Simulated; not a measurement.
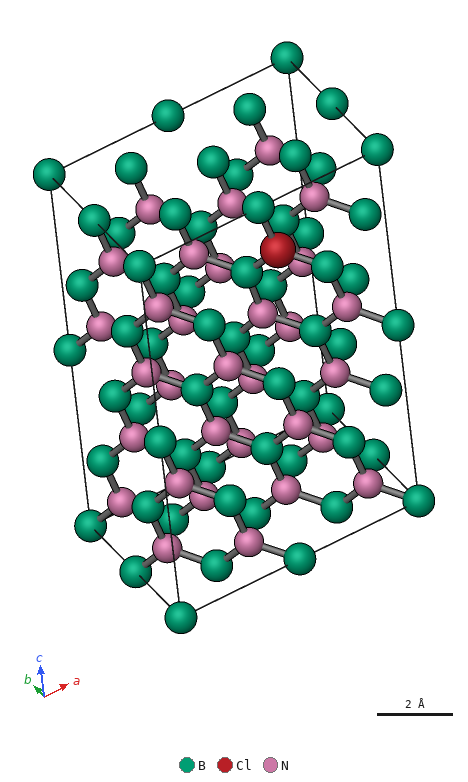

**Figure 1.** The structure as given in the input (ball-and-stick view of the cell of the calculation, seen slightly off an axis). An atom can appear more than once, as a periodic image. Near neighbours in the periodic cell (some may lie outside the picture): B has 3 N at 1.41 to 1.49 Å; B has 1 Cl at 1.40 to 1.46 Å and 2 N at 1.42 to 1.50 Å; Cl has 3 B at 1.40 to 1.46 Å; N has 3 B at 1.41 to 1.50 Å.

# B₃₂N₃₁Cl: geometry relaxation (part 1 of 3)

The run: geometry relaxation of B₃₂N₃₁Cl (defect cell, 64 atoms in the cell). Method and program: DFT PBE, scalar-relativistic, plane waves, PAW, spin-polarised.

The structure derives from a Materials Project entry.

**Input**
```yaml
crystal:
  lattice:
    - [0.0, 6.990632, 4.332182]
    - [5.006528, 6.990631, -4.332182]
    - [-5.006528, 6.990632, -4.332183]
  atoms:
    - { symbol: B, position: [0.2442020912, 0.2458795624, 1.0026891671] }
    - { symbol: B, position: [0.500024, 0.499988, 0.999988] }
    - { symbol: B, position: [0.7493054314, 0.7525395566, 1.0012427016] }
    - { symbol: B, position: [2.4e-05, 0.999988, 0.999988] }
    - { symbol: B, position: [0.5013971783, 0.246789663, 0.7521471072], spin: 0.5 }
    - { symbol: B, position: [0.750024, 0.499988, 0.749988] }
    - { symbol: B, position: [2.4e-05, 0.749988, 0.749988] }
    - { symbol: B, position: [0.250024, 0.999988, 0.749988] }
    - { symbol: B, position: [0.7472826558, 0.2491243981, 0.5031361446] }
    - { symbol: B, position: [2.4e-05, 0.499988, 0.499988] }
    - { symbol: B, position: [0.250024, 0.749988, 0.499988] }
    - { symbol: B, position: [0.500024, 0.999988, 0.499988] }
    - { symbol: B, position: [2.4e-05, 0.249988, 0.249988] }
    - { symbol: B, position: [0.250024, 0.499988, 0.249988] }
    - { symbol: B, position: [0.500024, 0.749988, 0.249988] }
    - { symbol: B, position: [0.750024, 0.999988, 0.249988] }
    - { symbol: B, position: [0.750024, 0.249988, 0.999988] }
    - { symbol: B, position: [2.4e-05, 0.499988, 0.999988] }
    - { symbol: B, position: [0.250024, 0.749988, 0.999988] }
    - { symbol: B, position: [0.5005373578, 1.0012899726, 1.0005826104], spin: 0.5 }
    - { symbol: B, position: [2.4e-05, 0.249988, 0.749988] }
    - { symbol: B, position: [0.250024, 0.499988, 0.749988] }
    - { symbol: B, position: [0.500024, 0.749988, 0.749988] }
    - { symbol: B, position: [0.7476237643, 1.0036685474, 0.749611196], spin: 0.5 }
    - { symbol: B, position: [0.250024, 0.249988, 0.499988] }
    - { symbol: B, position: [0.500024, 0.499988, 0.499988] }
    - { symbol: B, position: [0.750024, 0.749988, 0.499988] }
    - { symbol: B, position: [2.4e-05, 0.999988, 0.499988] }
    - { symbol: B, position: [0.500024, 0.249988, 0.249988] }
    - { symbol: B, position: [0.750024, 0.499988, 0.249988] }
    - { symbol: B, position: [2.4e-05, 0.749988, 0.249988] }
    - { symbol: B, position: [0.250024, 0.999988, 0.249988] }
    - { symbol: Cl, position: [0.5838270451, 0.0815582627, 0.8309383084], spin: 0.5 }
    - { symbol: "N", position: [0.833326, 0.333337, 0.833337] }
    - { symbol: "N", position: [0.083326, 0.583337, 0.833337] }
    - { symbol: "N", position: [0.333326, 0.833337, 0.833337] }
    - { symbol: "N", position: [0.8337326124, 0.0884548325, 0.5844901744] }
    - { symbol: "N", position: [0.083326, 0.333337, 0.583337] }
    - { symbol: "N", position: [0.333326, 0.583337, 0.583337] }
    - { symbol: "N", position: [0.583326, 0.833337, 0.583337] }
    - { symbol: "N", position: [0.083326, 0.083337, 0.333337] }
    - { symbol: "N", position: [0.333326, 0.333337, 0.333337] }
    - { symbol: "N", position: [0.583326, 0.583337, 0.333337] }
    - { symbol: "N", position: [0.833326, 0.833337, 0.333337] }
    - { symbol: "N", position: [0.3325463055, 0.0833401485, 0.0829432685] }
    - { symbol: "N", position: [0.583326, 0.333337, 0.083337] }
    - { symbol: "N", position: [0.833326, 0.583337, 0.083337] }
    - { symbol: "N", position: [0.083326, 0.833337, 0.083337] }
    - { symbol: "N", position: [0.083326, 0.083337, 0.833337] }
    - { symbol: "N", position: [0.3283791223, 0.3353738219, 0.8370560232] }
    - { symbol: "N", position: [0.583326, 0.583337, 0.833337] }
    - { symbol: "N", position: [0.8362592482, 0.8351974159, 0.8336297747] }
    - { symbol: "N", position: [0.333326, 0.083337, 0.583337] }
    - { symbol: "N", position: [0.5732458923, 0.3345535958, 0.5877029318] }
    - { symbol: "N", position: [0.833326, 0.583337, 0.583337] }
    - { symbol: "N", position: [0.083326, 0.833337, 0.583337] }
    - { symbol: "N", position: [0.583326, 0.083337, 0.333337] }
    - { symbol: "N", position: [0.833326, 0.333337, 0.333337] }
    - { symbol: "N", position: [0.083326, 0.583337, 0.333337] }
    - { symbol: "N", position: [0.333326, 0.833337, 0.333337] }
    - { symbol: "N", position: [0.833326, 0.083337, 0.083337] }
    - { symbol: "N", position: [0.083326, 0.333337, 0.083337] }
    - { symbol: "N", position: [0.333326, 0.583337, 0.083337] }
    - { symbol: "N", position: [0.5857071839, 0.8321200522, 0.085220149] }
magnetization:
  spin_polarized: true
basis:
  ecutwfc: 420
  fft_grid_basis: typed
kpoints:
  mp_grid: { grid: [2, 2, 2] }
hamiltonian:
  xc: pbe
  pseudopotentials: { kind: paw }
scf:
  occupations: { method: gaussian, width: 0.05 }
output:
  forces: true
  stress: false
  eigenvalues: false
  bader: false
  write_density: false
  volumetric_format: npy
  populations: true
relax:
  adjacent_minimum: "off"
  max_steps: 30
  f_tol: 0.05
```

Hardware: 4 threads of Arm Neoverse N1, 24 GiB of memory available, shared host.

Launched with:
```bash
dft run input.yaml --threads 4 --pin off --max-ram 10240MiB --backend cpu --events-out ev --progress --plain --runs-dir out
```

**The program's output**
```
settings of this run that can trade accuracy for cost: output.eigenvalues: false. Do not mix this run's numbers with those of runs without the same settings; the input reference describes each key
Engine: dft, aarch64-unknown-linux-gnu
Pseudopotentials: kind: paw
Pseudopotential: B, paw, valence charge 3, recommended cutoff 420 eV (normal), B.paw
Pseudopotential: Cl, paw, valence charge 7, recommended cutoff 420 eV (normal), Cl.paw
Pseudopotential: N, paw, valence charge 5, recommended cutoff 420 eV (normal), N.paw
Functional definition: PBE
  parameter kappa = 0.804
  parameter beta = 0.06672455060314922
  exchange = pbe_x(kappa = kappa, mu = beta*pi^2/3)
  correlation = pbe_c(beta = beta)
Crystal: 64 atoms, lattice volume = 606.485 Å³
Basis set: ecut = 420 eV, 11845 PW (Γ), exchange–correlation on 120×144×144 points (8 copies of the dense FFT grid, shifted against one another)
Bands: 194, of which v1, the nominal top of the filled ones, is band 129 counted from 1 (128 counted from 0)
Symmetry: 1 space group operations
Space group: P1 (ITA 1), of the structure as read, at distance tolerance 8.5e-5 Å
Magnetic group: BNS 1.1 (UNI 1), of the structure as read, at distance tolerance 8.5e-5 Å
k-points: 8
Non-local potential: B, projectors of the file, l = 0: 2, l = 1: 2, l = 2: 1
Non-local potential: Cl, projectors of the file, l = 0: 2, l = 1: 2, l = 2: 2
Non-local potential: N, projectors of the file, l = 0: 2, l = 1: 2, l = 2: 1
PAW form: soft (Blöchl's): semilocal exchange-correlation on the pseudo side does not see the compensation charge
PAW one-centre angular grid: B, 110 points (default); XC on 64 Gauss nodes
PAW one-centre angular grid: Cl, 110 points (default); XC on 64 Gauss nodes
PAW one-centre angular grid: N, 110 points (default); XC on 64 Gauss nodes
Starting moments: Σ|m| = 2 μB on 4 of 64 sites
Initial wavefunctions: pseudopotential atomic-orbital guess
Functional: x = pbe(κ = 0.804, μ = 0.2195149727645171), c = pbe(β = 0.06672455060314922)
SCF iter   1: F=—  HF=-18080.797313 eV  |F-HF|=—  |Δ(HF+E_count)|=         —  Δρ=7.19e-2 (↑7.19e-2 ↓7.18e-2)  dr2=1.27e2  dr2_m=1.72e-1  M=1.896 μB ∫|m|=1.957 μB  β_m=0.30  ethr=3.10e-3  ⟨swp⟩=6.6  Hψ=14724  notcnv=0  defer=234
preconditioner: auto → Kerker (q_TF=auto, 2.366 Å⁻¹)  [metal: Δε(μ)=0.054 eV  Ē_g=16.837 eV  σ=0.050 eV  W_gap=0.49  n_scr=136 (ndim 8)  ℏωp=24.2 eV  f_vac=0.000  D(μ)=4.28/eV (n_scr^D=14)]
spin=Collinear: Kerker preconditioning applied to the charge; magnetization (m = ρ↑ − ρ↓) channel mixes plain (no charge-response kernel on spin).
SCF iter   2: F=—  HF=-18056.075233 eV  |F-HF|=—  |Δ(HF+E_count)|=    2.47e1  Δρ=4.58e-2 (↑4.58e-2 ↓4.58e-2)  dr2=5.59e1  dr2_m=8.99e-2  M=1.982 μB ∫|m|=2.050 μB  β_m=0.30  ethr=3.10e-3  ⟨swp⟩=2.1  Hψ=5697  notcnv=0  defer=932
preconditioner: auto → Resta (q_TF=auto, 2.366 Å⁻¹)  ε∞=3.2  [insulator: Δε(μ)=0.119 eV  Ē_g=16.351 eV  σ=0.050 eV  W_gap=0.90  n_scr=136 (ndim 8)  ℏωp=24.1 eV  f_vac=0.000  D(μ)=1.12/eV (n_scr^D=0)  ε∞_Penn≈3.2]
spin=Collinear: Resta preconditioning applied to the charge; magnetization (m = ρ↑ − ρ↓) channel mixes plain (no charge-response kernel on spin).
SCF iter   3: F=—  HF=-18038.220671 eV  |F-HF|=—  |Δ(HF+E_count)|=    1.79e1  Δρ=1.98e-2 (↑1.93e-2 ↓1.98e-2)  dr2=8.54e0  dr2_m=4.23e-2  M=1.995 μB ∫|m|=2.099 μB  β_m=0.30  ethr=3.10e-3  ⟨swp⟩=3.5  Hψ=5234  notcnv=0  defer=936
SCF iter   4: F=—  HF=-18035.341218 eV  |F-HF|=—  |Δ(HF+E_count)|=    2.88e0  Δρ=5.11e-3 (↑4.93e-3 ↓5.11e-3)  dr2=5.47e-1  dr2_m=2.62e-2  M=2.000 μB ∫|m|=2.083 μB  β_m=0.30  ethr=3.10e-3  ⟨swp⟩=3.8  Hψ=5744  notcnv=0  defer=946
SCF iter   5: F=—  HF=-18035.412238 eV  |F-HF|=—  |Δ(HF+E_count)|=   7.10e-2  Δρ=3.95e-3 (↑3.95e-3 ↓3.87e-3)  dr2=2.62e-1  dr2_m=1.45e-2  M=2.000 μB ∫|m|=2.099 μB  β_m=0.30  ethr=2.12e-4  ⟨swp⟩=2.2  Hψ=3055  notcnv=0  defer=946
SCF iter   6: F=—  HF=-18035.553674 eV  |F-HF|=—  |Δ(HF+E_count)|=   1.41e-1  Δρ=1.73e-3 (↑1.73e-3 ↓1.40e-3)  dr2=2.16e-2  dr2_m=8.00e-3  M=2.000 μB ∫|m|=2.095 μB  β_m=0.30  ethr=1.02e-4  ⟨swp⟩=3.4  Hψ=4481  notcnv=0  defer=946
SCF iter   7: F=—  HF=-18035.577080 eV  |F-HF|=—  |Δ(HF+E_count)|=   2.34e-2  Δρ=1.05e-3 (↑1.05e-3 ↓9.10e-4)  dr2=2.15e-3  dr2_m=4.58e-3  M=2.000 μB ∫|m|=2.099 μB  β_m=0.30  ethr=8.39e-6  ⟨swp⟩=2.2  Hψ=5528  notcnv=0  defer=943
Mixer restart at iter 7: flushing history
spin-set hold released at iteration 7 (site moments contracting): the magnetisation degrees of freedom join the quasi-Newton model from the next iteration; the mixer history was flushed
SCF iter   8: F=—  HF=-18035.582688 eV  |F-HF|=—  |Δ(HF+E_count)|=   5.61e-3  Δρ=7.75e-4 (↑7.75e-4 ↓6.86e-4)  dr2=1.14e-3  dr2_m=2.58e-3  M=2.000 μB ∫|m|=2.103 μB  β_m=0.65  ethr=8.32e-7  ⟨swp⟩=2.4  Hψ=4370  notcnv=0  defer=943
SCF iter   9: F=—  HF=-18035.590732 eV  |F-HF|=—  |Δ(HF+E_count)|=   8.04e-3  Δρ=8.39e-5 (↑8.39e-5 ↓7.33e-5)  dr2=9.31e-5  dr2_m=1.71e-5  M=2.000 μB ∫|m|=2.116 μB  β_m=0.66  ethr=4.42e-7  ⟨swp⟩=3.0  Hψ=5531  notcnv=0  defer=943
SCF iter  10: F=—  HF=-18035.590845 eV  |F-HF|=—  |Δ(HF+E_count)|=   1.13e-4  Δρ=3.13e-5 (↑2.46e-5 ↓3.13e-5)  dr2=1.40e-5  dr2_m=1.72e-6  M=2.000 μB ∫|m|=2.116 μB  β_m=0.82  ethr=2.42e-8  ⟨swp⟩=4.0  Hψ=8711  notcnv=0
SCF iter  11: F=-18035.590867 eV  HF=-18035.590867 eV  |F-HF|=2.07e-7  |Δ(HF+E_count)|=   2.17e-5  Δρ=8.94e-6 (↑8.94e-6 ↓7.78e-6)  dr2=2.01e-6  dr2_m=5.57e-8  M=2.000 μB ∫|m|=2.116 μB  ethr=5.42e-9  ⟨swp⟩=3.0  Hψ=7217  notcnv=0
SCF 1 converged in 11 iterations: F = -18035.590867 eV  dr2 = 2.01e-6
  greatest PAW one-centre occupation: 0.957 electrons in one spin orbital (limit 2), on the Cl atom at site 32 (counted from 0), in its partial waves of l = 0
relax step   1: F+E_penalty+E_count = -18035.59086691 eV  Δ(F+E_penalty+E_count) = +0.000e0 eV  max|allowed force component| = 2.010e1 eV/Å  Δτ_max = 0.0000 Å  (11 SCF iters, dr2 threshold 6.25e-5 eV, accepted)
Initial density: handed on by an earlier stage of this run
Starting moments: Σ|m| = 2 μB on 4 of 64 sites; this step starts from the density that it was given
Initial wavefunctions: those handed on with the density
iter 1 solved again at ethr=3.09e-4 eV; its pass at ethr=3.10e-3 eV (dr2=7.97e-1 eV) is discarded
SCF iter   1: F=—  HF=-18039.799300 eV  |F-HF|=—  |Δ(HF+E_count)|=         —  Δρ=5.98e-3 (↑5.98e-3 ↓5.65e-3)  dr2=8.19e-1  dr2_m=1.00e-2  M=1.999 μB ∫|m|=2.109 μB  β_m=0.30  ethr=3.09e-4  ⟨swp⟩=1.8  Hψ=13319  notcnv=0  defer=938
preconditioner: auto → Resta (q_TF=auto, 2.366 Å⁻¹)  ε∞=3.4  [insulator: Δε(μ)=0.180 eV  Ē_g=15.726 eV  σ=0.050 eV  W_gap=0.99  n_scr=136 (ndim 8)  ℏωp=24.2 eV  f_vac=0.037  D(μ)=0.12/eV (n_scr^D=0)  ε∞_Penn≈3.4]
spin=Collinear: Resta preconditioning applied to the charge; magnetization (m = ρ↑ − ρ↓) channel mixes plain (no charge-response kernel on spin).
SCF iter   2: F=—  HF=-18039.652558 eV  |F-HF|=—  |Δ(HF+E_count)|=   1.47e-1  Δρ=3.86e-3 (↑3.86e-3 ↓3.67e-3)  dr2=2.80e-1  dr2_m=4.14e-3  M=2.000 μB ∫|m|=2.115 μB  β_m=0.52  ethr=3.09e-4  ⟨swp⟩=2.3  Hψ=4318  notcnv=0  defer=938
SCF iter   3: F=—  HF=-18039.581217 eV  |F-HF|=—  |Δ(HF+E_count)|=   7.13e-2  Δρ=7.40e-4 (↑7.40e-4 ↓7.12e-4)  dr2=6.86e-3  dr2_m=2.02e-4  M=2.000 μB ∫|m|=2.124 μB  β_m=0.64  ethr=1.08e-4  ⟨swp⟩=2.6  Hψ=5769  notcnv=0  defer=942
SCF iter   4: F=—  HF=-18039.579907 eV  |F-HF|=—  |Δ(HF+E_count)|=   1.31e-3  Δρ=1.68e-4 (↑1.68e-4 ↓1.38e-4)  dr2=5.09e-4  dr2_m=1.55e-5  M=2.000 μB ∫|m|=2.128 μB  β_m=0.66  ethr=2.66e-6  ⟨swp⟩=2.0  Hψ=4205  notcnv=0  defer=942
iter 5 did not close the SCF: its close was put off for a magnetic moment that had not settled (scf_convergence_deferred on its scf_iter line)
SCF iter   5: F=-18039.579947 eV  HF=-18039.579933 eV  |F-HF|=1.45e-5  |Δ(HF+E_count)|=   2.64e-5  Δρ=5.11e-5 (↑4.81e-5 ↓5.11e-5)  dr2=6.52e-5  dr2_m=2.10e-6  M=2.000 μB ∫|m|=2.129 μB  β_m=0.81  ethr=3.88e-8  ⟨swp⟩=2.3  Hψ=9153  notcnv=0
SCF iter   6: F=-18039.579959 eV  HF=-18039.579961 eV  |F-HF|=2.05e-6  |Δ(HF+E_count)|=   2.81e-5  Δρ=2.15e-5 (↑1.92e-5 ↓2.15e-5)  dr2=9.63e-6  dr2_m=1.28e-7  M=2.000 μB ∫|m|=2.130 μB  ethr=2.53e-8  ⟨swp⟩=1.4  Hψ=7400  notcnv=0
SCF 2 converged in 6 iterations: F = -18039.579959 eV  dr2 = 9.63e-6
  greatest PAW one-centre occupation: 0.933 electrons in one spin orbital (limit 2), on the Cl atom at site 32 (counted from 0), in its partial waves of l = 0
relax step   2: F+E_penalty+E_count = -18039.57995896 eV  Δ(F+E_penalty+E_count) = -3.989e0 eV  max|allowed force component| = 1.009e1 eV/Å  Δτ_max = 0.1029 Å  (6 SCF iters, dr2 threshold 1.00e-4 eV, accepted)
[... from here on the SCF iterations and repeated set-up lines of each step are left out, up to the last step ...]
SCF 3 converged in 7 iterations: F = -18041.695457 eV  dr2 = 3.09e-6
relax step   3: F+E_penalty+E_count = -18041.69545719 eV  Δ(F+E_penalty+E_count) = -2.115e0 eV  max|allowed force component| = 9.608e-1 eV/Å  Δτ_max = 0.1784 Å  (7 SCF iters, dr2 threshold 1.00e-4 eV, accepted)
SCF 4 converged in 9 iterations: F = -18041.902940 eV  dr2 = 7.21e-6
```

Cost: the run behind this (64 atoms in its input) took 24 min of wall time on 4 threads of Arm Neoverse N1. The machine was shared, and the program was a development build.
